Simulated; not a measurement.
**ScB2 (Fd-3m): convergence test of the k-point mesh, by script**

How fine a k-point mesh does ScB2 (Fd-3m) need? Wanted for ScB2 (Fd-3m): a convergence test of the k-point mesh.

Computed with the Python package of the program. Level of theory: DFT PBEsol, plane waves, PAW.

### 1 The structure

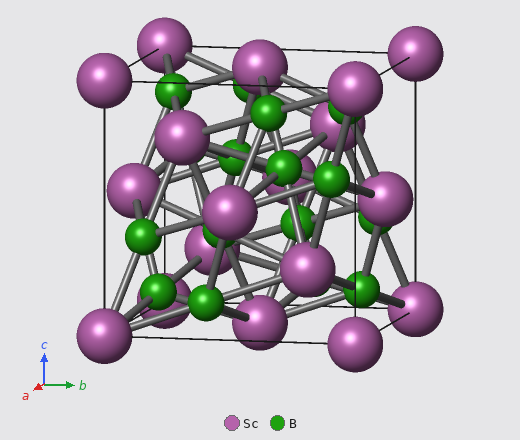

The structure that the script starts from, seen slightly off an axis (scandium pink, boron green). The cell is the conventional one. Atoms on cell faces are repeated.

The script holds or builds the structure itself.

### 2 The code

File kconv_scb2.py:

```python
# -*- coding: utf-8 -*-
'''k-point test for ScB2.'''

import dft as az
import numpy as np
import pandas as pd


def main():
    vectors = np.array([
        [0.0, 3.062986, 3.062986],
        [3.062986, 0.0, 3.062986],
        [3.062986, 3.062986, 0.0],
    ])
    cell = (
        az.Lattice.of(vectors)
        .atom('Sc', (0.25, 0.25, 0.25))
        .atom('Sc', (0.0, 0.0, 0.0))
        .atom('B', (0.625, 0.625, 0.625))
        .atom('B', (0.125, 0.625, 0.625))
        .atom('B', (0.625, 0.125, 0.625))
        .atom('B', (0.625, 0.625, 0.125))
    )

    calculation = cell.calculation()
    calculation = calculation.functional('PBEsol').occupations('gaussian', width=0.02)
    calculation = calculation.scf(algorithm='direct_min')
    calculation = calculation.stress()

    rows = []
    for value in [(2, 2, 2), (3, 3, 3), (4, 4, 4), (5, 5, 5), (6, 6, 6), (8, 8, 8)]:
        r = calculation.kpoints(*value).run(threads=1).report
        rows.append((value, r['free_energy_ev'] / len(r['lattice']['sites']), r['n_iterations'], sum(r['stress_gpa'][i][i] for i in range(3)) / 3, r['n_kpoints']))

    table = pd.DataFrame(rows, columns=['mesh', 'F/atom (eV)', 'iterations', 'P (GPa)', 'k-points'])
    print(table.round(5).to_string(index=False))

    # differences from the last row
    for row in rows[:-1]:
        shift = 1000 * (row[1] - rows[-1][1])
        print(f'{row[0]}: {shift:+.2f} meV/atom' + ('  (within 5 meV)' if abs(shift) < 5 else ''))


if __name__ == '__main__':
    main()
```

### 3 The run

The run is started by

```
python kconv_scb2.py
```

Output:

```text
DeckWarning: basis.ecutwfc = 420 eV, auto-derived from the records' recommended cutoffs: set by Sc (normal level)
     mesh  F/atom (eV)  iterations  P (GPa)  k-points
(2, 2, 2)   -805.39486           7 -2.59404         3
(3, 3, 3)   -805.55153           5 -6.01716         4
(4, 4, 4)   -805.60155           5 -4.67701         8
(5, 5, 5)   -805.59651           5 -5.27381        10
(6, 6, 6)   -805.59196           5 -5.08662        16
(8, 8, 8)   -805.59390           5 -5.13612        29
(2, 2, 2): +199.04 meV/atom
(3, 3, 3): +42.37 meV/atom
(4, 4, 4): -7.65 meV/atom
(5, 5, 5): -2.61 meV/atom  (within 5 meV)
(6, 6, 6): +1.94 meV/atom  (within 5 meV)
```

(Warnings from the package without file and line.)

Run time: 10 s. Hardware: 1 thread, shared host.

Lines on the test bed's own set-up are left out of the output.

A comment line of the script is reworded here; the code is as run.

### 4 The runs side by side

From the records of these 6 runs:

```
run     k mesh  energy from run 6 (meV/atom)  pressure (GPa)  SCF cycles  CPU time (s)
  1  [2, 2, 2]                        199.04           -2.59           7          0.74
  2  [3, 3, 3]                         42.37           -6.02           5          0.71
  3  [4, 4, 4]                         -7.65           -4.68           5           1.1
  4  [5, 5, 5]                         -2.61           -5.27           5           1.2
  5  [6, 6, 6]                          1.94           -5.09           5           1.9
  6  [8, 8, 8]                          0.00           -5.14           5           3.4
```

Energies are free energies F = E - TS of the smeared occupations. 

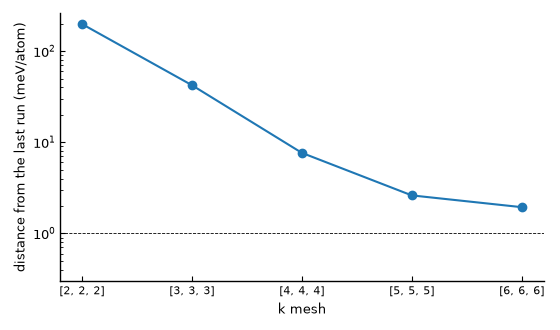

How far each run lies from the last one; the dashed line marks 1 meV/atom.

### 5 Results

```
                              quantity           value
                         runs compared               6
       last run but one, from the last  +1.94 meV/atom
within 5 meV/atom of the last run from       [5, 5, 5]
```

What this shows: From 5×5×5 on it stays within 5 meV an atom of the value at 8×8×8; the first row (2×2×2) is off by 199.0 meV and the last but one by 1.94 meV. It goes up and down, since the sum over k-points isn't variational. The pressure moves from -2.59 to -5.14 GPa. What to keep in mind:
- The run is spin-unpolarised.
- Pressure is positive in compression.
- At these settings the cell as given stands under about -5 GPa, so it isn't at this functional's equilibrium volume.
- The structure comes from a database of computed cells and needn't be a stable or known phase.
- Shifts are counted from the finest mesh, which is itself no proven limit.
